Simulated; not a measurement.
# The substitutional impurity C_As in AlAs (F-43m) at charge −1

How does the lattice of AlAs (F-43m) respond to C_As at charge −1, and which states lie at the filling edge? The model is a cell of 128 host atoms with 1 As taken out and 1 C put in.

Calculated with an electronic-structure code; plane-wave PAW DFT, LDA; relaxation and single points of a defect supercell at fixed charge in a uniform background.

## Step 1: Set-up

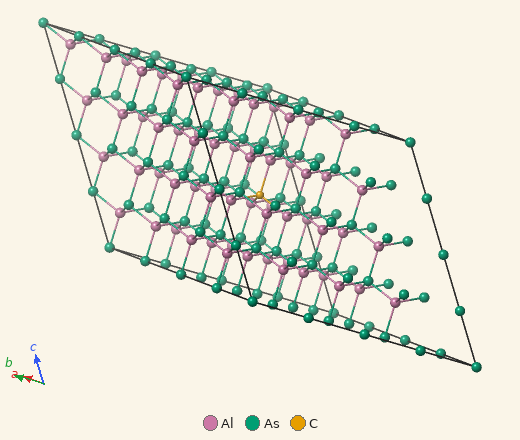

The starting structure, seen from a free direction (aluminium pink, arsenic teal, carbon orange). Bonds to atoms that aren't drawn are left out. Some periodic images of atoms are drawn too.

The cell holds 128 atoms: 64 Al, 63 As and 1 C. Cell: a = 15.921 Å, b = 15.921 Å, c = 15.921 Å, α = 60.0°, β = 60.0°, γ = 60.0°. It derives from AlAs (space group F-43m). Nearest the centre at fractional (0.312, 0.562, 0.562): C54 at 0.00 Å, Al55 at 2.44 Å, Al61 at 2.44 Å, Al53 at 2.44 Å, Al85 at 2.44 Å, As22 at 3.98 Å, As24 at 3.98 Å, As30 at 3.98 Å. The cell carries charge −1.

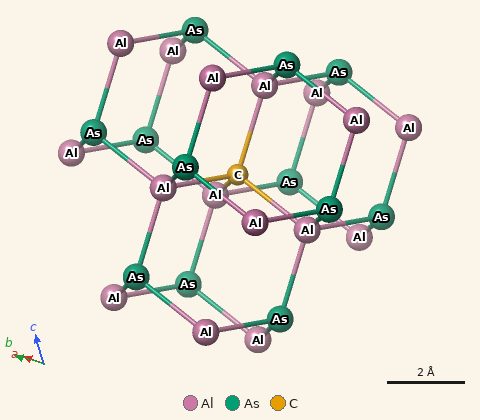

The atoms within 5 Å of the centre.

The host's dielectric constants go in as inputs: 9.51 for the electrons alone, 11.54 with the ions, from a response run on this crystal (DFPT, PBEsol) at that run's own cell.

The cell's shortest repeat is 15.9 Å.

## Step 2: Relaxation, LDA

Each atom starts 0.05 Å or so off its site in a random direction: a symmetric start keeps its symmetry, and would miss off-centre moves and Jahn–Teller distortions. Forces are taken at the zone centre alone. The cell holds 1 electron more than the neutral one, with a uniform background that keeps it neutral on the whole.

qm1.relax_smeared/input.yaml reads:

```yaml
crystal:
  lattice:
    - [0.0, 2.81451453, 2.81451453]
    - [2.81451453, 0.0, 2.81451453]
    - [2.81451453, 2.81451453, 0.0]
  atoms:
    - { symbol: Al, position: [0.0, 0.0, 0.0] }
    - { symbol: As, position: [0.25, 0.25, 0.25] }
  supercell: [4, 4, 4]
  defects: [{ substitution: { at: 53, symbol: C } }]
total_charge: -1
basis:
  ecutwfc: 420
  xc_grid: 2
hamiltonian:
  xc: lda
kpoints:
  mp_grid: { grid: [1, 1, 1] }
scf:
  occupations: { method: fermi_dirac, width: 0.01 }
  max_iter: 80
output:
  forces: true
  charged_corrections: { epsilon: 9.51, static_epsilon: 11.54 }
relax:
  f_tol: 0.01
  max_steps: 80
  random_displacement: { amplitude: 0.05, seed: 7 }
checkpoint:
  write: "../qm1.relax_smeared.run"
  compress: false
  write_wavefunctions: true
  write_every: 100000
```

The run is started by

```bash
$ dft run input.yaml --threads 4 --pin off --max-ram 18841MiB --backend cpu --events-out ev --progress --plain --runs-dir out
```

Numbers of over 12 decimals in the logs are rounded to 6 here.

The log of the run:

```text
[... repeated set-up lines and file paths are left out, and long positions are rounded to six places ...]
Engine: dft, aarch64-unknown-linux-gnu
Pseudopotentials: kind: paw
Pseudopotential: Al, paw, valence charge 3, recommended cutoff 420 eV (normal), Al.paw
Pseudopotential: As, paw, valence charge 15, recommended cutoff 420 eV (normal), As.paw
Pseudopotential: C, paw, valence charge 4, recommended cutoff 420 eV (normal), C.paw
Functional definition: SPW92
  exchange = slater_x
  correlation = pw_c
Crystal: 128 atoms, lattice volume = 2853.780 Å³
Basis set: ecut = 420 eV, 55657 PW (Γ), exchange–correlation on 216×216×216 points (8 copies of the dense FFT grid, shifted against one another)
Bands: 699, of which v1, the nominal top of the filled ones, is band 571 counted from 1 (570 counted from 0)
Symmetry: 1 space group operations
k-points: 1
Non-local potential: Al, projectors of the file, l = 0: 2, l = 1: 2, l = 2: 1
Non-local potential: As, projectors of the file, l = 0: 2, l = 1: 2, l = 2: 3, l = 3: 1
Non-local potential: C, projectors of the file, l = 0: 2, l = 1: 2, l = 2: 1
PAW form: soft (Blöchl's): semilocal exchange-correlation on the pseudo side does not see the compensation charge
PAW frozen core: Al, regenerated for the run's functional, and the local potential with it (the file was generated under x = pbe(κ = 0.804, μ = 0.219515), c = pbe(β = 0.066725))
PAW frozen core: As, regenerated for the run's functional, and the local potential with it (the file was generated under x = pbe(κ = 0.804, μ = 0.219515), c = pbe(β = 0.066725))
PAW frozen core: C, regenerated for the run's functional, and the local potential with it (the file was generated under x = pbe(κ = 0.804, μ = 0.219515), c = pbe(β = 0.066725))
PAW one-centre angular grid: Al, 110 points (default); XC on 64 Gauss nodes
PAW one-centre angular grid: As, 590 points (default); XC on 64 Gauss nodes
PAW one-centre angular grid: C, 110 points (default); XC on 64 Gauss nodes
Initial density: superposition of atomic densities (neutral atoms scaled as one to the charged cell's electrons: chi_scale 0, normalization atom), corrected by the library's trained network
Initial wavefunctions: pseudopotential atomic-orbital guess
Functional: x = slater, c = lda
SCF iter   1: F=—  HF=-333847.129694 eV  |F-HF|=—  |Δ(HF+E_count)|=         —  Δρ=4.10e-3  dr2=4.85e-1  ethr=1.77e-3  ⟨swp⟩=5.0  Hψ=2451  notcnv=0  defer=116
preconditioner: auto → Resta (q_TF=auto, 2.342 Å⁻¹)  ε∞=4.5  [insulator: Δε(μ)=0.909 eV  Ē_g=8.409 eV  σ=0.010 eV  W_gap=1.00  n_scr=608 (ndim 8)  ℏωp=15.7 eV  f_vac=0.004  D(μ)=0.00/eV (n_scr^D=0)  ε∞_Penn≈4.5]
SCF iter   2: F=—  HF=-333846.992314 eV  |F-HF|=—  |Δ(HF+E_count)|=   1.37e-1  Δρ=2.34e-3  dr2=9.33e-2  ethr=4.25e-5  ⟨swp⟩=2.0  Hψ=1005  notcnv=0  defer=120
SCF iter   3: F=—  HF=-333846.971735 eV  |F-HF|=—  |Δ(HF+E_count)|=   2.06e-2  Δρ=1.05e-3  dr2=3.65e-2  ethr=8.17e-6  ⟨swp⟩=3.0  Hψ=783  notcnv=0  defer=120
SCF iter   4: F=—  HF=-333846.964824 eV  |F-HF|=—  |Δ(HF+E_count)|=   6.91e-3  Δρ=2.48e-4  dr2=2.45e-3  ethr=3.20e-6  ⟨swp⟩=3.0  Hψ=783  notcnv=0  defer=120
SCF iter   5: F=—  HF=-333846.964311 eV  |F-HF|=—  |Δ(HF+E_count)|=   5.12e-4  Δρ=8.43e-5  dr2=2.13e-4  ethr=2.14e-7  ⟨swp⟩=2.0  Hψ=997  notcnv=0  defer=120
SCF iter   6: F=—  HF=-333846.964283 eV  |F-HF|=—  |Δ(HF+E_count)|=   2.77e-5  Δρ=2.06e-5  dr2=2.10e-5  ethr=1.86e-8  ⟨swp⟩=2.0  Hψ=1150  notcnv=0  defer=120
SCF iter   7: F=-333846.964278 eV  HF=-333846.964278 eV  |F-HF|=7.90e-8  |Δ(HF+E_count)|=   5.51e-6  Δρ=6.93e-6  dr2=1.88e-6  ethr=2.19e-10  ⟨swp⟩=3.0  Hψ=2425  notcnv=0
SCF 1 converged in 7 iterations: F = -333846.964278 eV  dr2 = 1.88e-6
  greatest PAW one-centre occupation: 0.999 electrons in one spin orbital (limit 2), on the As atom at site 21 (counted from 0), in its partial waves of l = 2
relax step   1: F+E_penalty+E_count = -333846.96427786 eV  Δ(F+E_penalty+E_count) = +0.000e0 eV  max|allowed force component| = 2.527e0 eV/Å  Δτ_max = 0.0000 Å  (7 SCF iters, dr2 threshold 2.50e-6 eV, accepted)
[... the SCF cycles and remarks between the steps are left out from here to the last step ...]
relax step   2: F+E_penalty+E_count = -333850.32349927 eV  Δ(F+E_penalty+E_count) = -3.359e0 eV  max|allowed force component| = 1.602e0 eV/Å  Δτ_max = 0.1950 Å  (6 SCF iters, dr2 threshold 1.00e-4 eV, accepted)
relax step   3: F+E_penalty+E_count = -333851.85414434 eV  Δ(F+E_penalty+E_count) = -1.531e0 eV  max|allowed force component| = 8.135e-1 eV/Å  Δτ_max = 0.1651 Å  (6 SCF iters, dr2 threshold 1.00e-4 eV, accepted)
relax step   4: F+E_penalty+E_count = -333852.15078504 eV  Δ(F+E_penalty+E_count) = -2.966e-1 eV  max|allowed force component| = 4.393e-1 eV/Å  Δτ_max = 0.1669 Å  (5 SCF iters, dr2 threshold 1.00e-4 eV, accepted)
relax step   5: F+E_penalty+E_count = -333852.21073790 eV  Δ(F+E_penalty+E_count) = -5.995e-2 eV  max|allowed force component| = 1.436e-2 eV/Å  Δτ_max = 0.0456 Å  (5 SCF iters, dr2 threshold 4.98e-5 eV, accepted)
relax step   6: F+E_penalty+E_count = -333852.21073885 eV  Δ(F+E_penalty+E_count) = -9.516e-7 eV  max|allowed force component| = 1.442e-2 eV/Å  Δτ_max = 0.0000 Å  (4 SCF iters, accepted)
SCF iter   1: F=—  HF=-333852.211047 eV  |F-HF|=—  |Δ(HF+E_count)|=         —  Δρ=7.52e-5  dr2=1.77e-4  ethr=4.64e-7  ⟨swp⟩=4.0  Hψ=1381  notcnv=0  defer=124
SCF iter   2: F=—  HF=-333852.211011 eV  |F-HF|=—  |Δ(HF+E_count)|=   3.59e-5  Δρ=3.48e-5  dr2=3.19e-5  ethr=1.55e-8  ⟨swp⟩=2.0  Hψ=1046  notcnv=0  defer=124
SCF iter   3: F=—  HF=-333852.210948 eV  |F-HF|=—  |Δ(HF+E_count)|=   6.39e-5  Δρ=1.45e-5  dr2=6.19e-6  ethr=2.80e-9  ⟨swp⟩=2.0  Hψ=777  notcnv=0  defer=124
SCF iter   4: F=—  HF=-333852.210946 eV  |F-HF|=—  |Δ(HF+E_count)|=   1.44e-6  Δρ=2.13e-6  dr2=2.16e-7  ethr=5.42e-10  ⟨swp⟩=2.0  Hψ=823  notcnv=0  defer=124
SCF iter   5: F=-333852.210946 eV  HF=-333852.210946 eV  |F-HF|=6.05e-9  |Δ(HF+E_count)|=   2.28e-8  Δρ=7.14e-7  dr2=2.09e-8  ethr=8.76e-12  ⟨swp⟩=4.0  Hψ=1910  notcnv=0
SCF 7 converged in 5 iterations: F = -333852.210946 eV  dr2 = 2.09e-8
relax step   7: F+E_penalty+E_count = -333852.21094608 eV  Δ(F+E_penalty+E_count) = -2.072e-4 eV  max|allowed force component| = 2.233e-3 eV/Å  Δτ_max = 0.0026 Å  (5 SCF iters, accepted)
NSCF: frozen V_eff on 1 k-points
the band table was solved once a step of the walk had ended and its energy, with any forces and stress, was formed, with the checks that follow a solve (2578 applications of the Hamiltonian). They found nothing against the state; [...]
SCF converged after 5 iterations
Free energy (F): -333852.210946 eV
Harris-Foulkes:  -333852.210946 eV  (|F-HF|=6.05e-9)
Internal energy: -333852.210946 eV  (E = F + TS)
E sigma→0 (E₀):  -333852.210946 eV
Fermi energy:    6.919930 eV
--- Per-component energies (eV) ---
  E_band       = -16948.709724
  E_kinetic    = 8186.866384
  E_local      = -133639.896243  (includes V_loc(G=0)·N_el)
  E_nonlocal   = -41172.602707
  E_hartree    = 71344.489355
  E_xc         = -7565.480439
  E_vxc        = -6985.100510  (∫ρ·V_xc dr)
  E_paw        = -138981.765015  (= ΣΔE_a)
  E_vpaw       = 13973.049673  (= ΣTr[D̂ρ^β])
  E_aug_tail   = 0.000258  (compensation charges beyond the density's cutoff)
  E_ewald      = -92158.190724
  E_core_change = 134.368184  (= ΣΔE_core)
  E_smearing   = -0.000000  (= −TS)
  E_closure    = -0.000000  (closes the sum)
  E_deformation_potential = -13.084778  (in the stress; not in F)
  Σ components = -333852.210946   (vs F -333852.210946, Δ=0.00e0)
--- Forces (eV/Å), atoms counted from 1 ---
  atom   1  Al     0.00033634    -0.00022209     0.00026856
  atom   2  As     0.00013018     0.00013648    -0.00004051
  [... 19 atoms left out ...]
  atom  22  As    -0.00002477    -0.00012467    -0.00027314
  [... 1 atom left out ...]
  atom  24  As     0.00024746    -0.00012175    -0.00054690
  [... 5 atoms left out ...]
  atom  30  As    -0.00068238     0.00010363    -0.00026426
  [... 21 atoms left out ...]
  atom  52  As     0.00042114    -0.00005980     0.00016054
  atom  53  Al     0.00022881    -0.00223264    -0.00112653
  atom  54  C      0.00031792     0.00141498    -0.00143067
  atom  55  Al     0.00100710     0.00090774    -0.00059995
  [... 4 atoms left out ...]
  atom  60  As     0.00002474     0.00029399    -0.00097312
  atom  61  Al     0.00074663    -0.00028393     0.00068488
  [... 23 atoms left out ...]
  atom  85  Al    -0.00104372     0.00059312     0.00079717
  [... 43 atoms left out ...]
  max |Σ_I F_I| component: 5.22e-6 eV/Å
--- Charged-cell corrections in eV (Makov–Payne, q = -1.000 e, ε = 11.540) ---
  F (periodic)     = -333852.210946  (uncorrected; the corrections below are reported, never added to it)
  E_corr1          = +0.127042  (monopole, q²α_M/2εL)
  F Makov-Payne    = -333852.083904  (F + E_corr1; no measured alignment; for a localised charge, not one spread in a band: unchecked)
  no potential alignment in this run, which stands beside a crystal: run the host's input off dft write-host-input, and read the two finished runs by dft place-levels (neither reads a slab, a wire or a sheet, whose cell leaves a vacuum)
--- Band table (eV) ---
  k-point 0: bands = ["-28.2425", "-28.2425", "-28.2424", "-28.2423", [... 691 left out ...] "11.7942", "11.7942", "11.7943", "11.8049"]
--- Relaxed structure (7 steps of the walk, 7 accepted, 0 SCFs on fresh bases) ---
  F+E_penalty+E_count = -333852.21094608 eV   max|allowed force component| = 2.233e-3 eV/Å
  atoms:
    - { symbol: Al, position: [0.000233, -1.3458116504166766e-5, -5.557289199483829e-5] }
    - { symbol: As, position: [0.062566, 0.062610, 0.062586] }
    [... 19 atoms left out ...]
    - { symbol: As, position: [0.070031, 0.561527, 0.561497] }
    [... 1 atom left out ...]
    - { symbol: As, position: [0.070019, 0.561536, 0.807074] }
    [... 5 atoms left out ...]
    - { symbol: As, position: [0.070010, 0.807131, 0.561495] }
    [... 21 atoms left out ...]
    - { symbol: As, position: [0.311437, 0.561520, 0.320075] }
    - { symbol: Al, position: [0.261075, 0.511127, 0.511101] }
    - { symbol: C, position: [0.312478, 0.562591, 0.562507] }
    - { symbol: Al, position: [0.261046, 0.511156, 0.716787] }
    [... 4 atoms left out ...]
    - { symbol: As, position: [0.311435, 0.807120, 0.320060] }
    - { symbol: Al, position: [0.261041, 0.716865, 0.511088] }
    [... 23 atoms left out ...]
    - { symbol: Al, position: [0.466753, 0.511162, 0.511102] }
    [... 43 atoms left out ...]
```

The job ended after 4.3 min (4 threads of Arm Neoverse V2, shared host; peak memory 5.3 GiB).

Step by step:

| step | energy less that of the first step (eV) | largest force component (eV/Å) |
| --- | --- | --- |
| 1 | 0.0000 | 2.5266 |
| 2 | -3.3592 | 1.6016 |
| 3 | -4.8899 | 0.8135 |
| 4 | -5.1865 | 0.4393 |
| 5 | -5.2465 | 0.0144 |
| 6 | -5.2465 | 0.0144 |
| 7 | -5.2467 | 0.0022 |

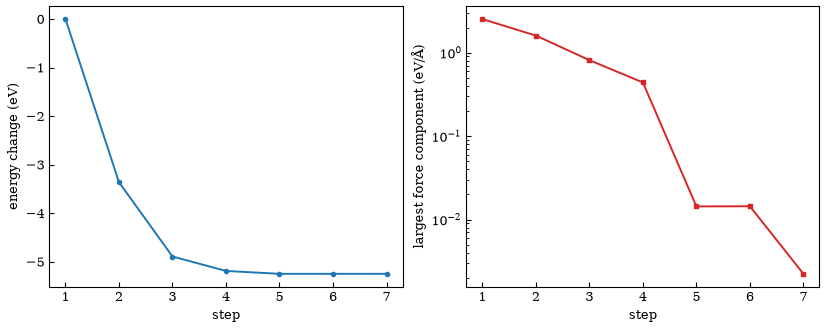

Energy and largest force along the relaxation.

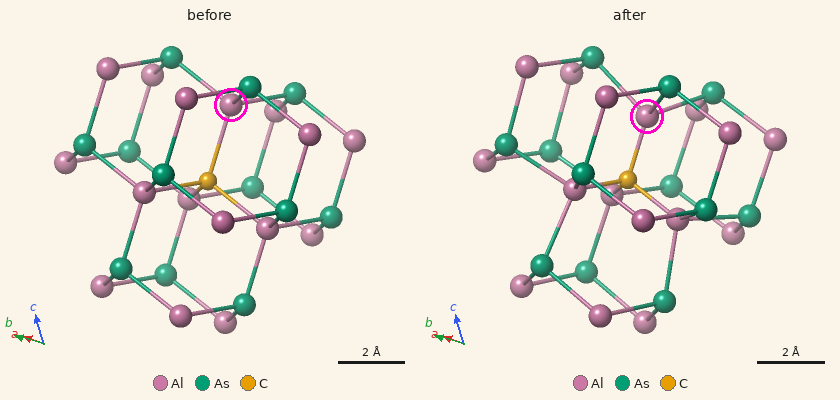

Before and after: the atoms that start within 5 Å of the centre. Al55, which moves most, is ringed if it is among them.

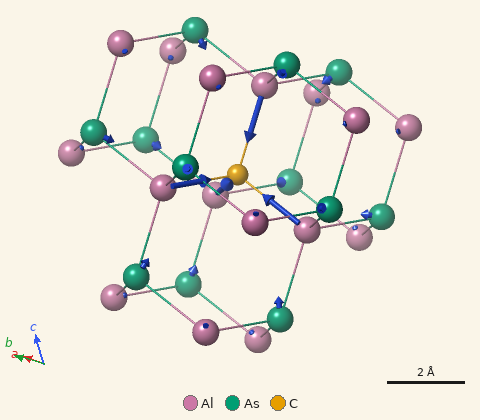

Displacements in the relaxation from the typed sites near the centre, exaggerated; the longest in the cell stands for 0.43 Å.

The atoms that moved most (Å, from the sites as typed, ahead of the random displacement):

| atom | dx | dy | dz | length |
| --- | --- | --- | --- | --- |
| Al55 | -0.250 | -0.250 | 0.249 | 0.432 |
| Al53 | 0.249 | 0.250 | 0.249 | 0.432 |
| Al85 | 0.249 | -0.249 | -0.249 | 0.432 |
| Al61 | -0.249 | 0.249 | -0.249 | 0.432 |
| As22 | -0.023 | 0.073 | 0.073 | 0.106 |
| As56 | -0.073 | -0.073 | -0.023 | 0.106 |
| As48 | 0.024 | -0.073 | 0.073 | 0.106 |
| As78 | 0.073 | -0.073 | 0.024 | 0.106 |

The largest force component ends at 0.0022 eV/Å, within the tolerance of 0.01 eV/Å. The energy fell by 5.25 eV, counted from the randomly displaced start.

Neighbours of C54 at the end:

| atom | distance (Å) |
| --- | --- |
| Al53 | 2.006 |
| Al61 | 2.006 |
| Al85 | 2.006 |
| Al55 | 2.006 |
| As84 | 3.877 |
| As22 | 3.877 |
| As62 | 3.877 |
| As52 | 3.877 |
| As60 | 3.877 |
| As78 | 3.877 |
| As56 | 3.877 |
| As30 | 3.877 |
| As86 | 3.877 |
| As24 | 3.877 |
| As48 | 3.877 |
| As46 | 3.877 |

(Continued in part 2 of 2.)

[Logs are printed without paths, hosts, clocks, repeated set-up lines and the standing remarks that a program may print on its own settings, such as how far it seeks lower states.]

[Hosts, paths, dates, database ids (printed as entryN), source tags and the programs' standing remarks are cut or masked in the printed files.]

[A defect's name tells the site on which it was built; relaxed atoms can leave that site.]

[For some hosts the program warned that the k-mesh of the response run may be too coarse for force constants and the static dielectric constant; such warnings are not shown here.]
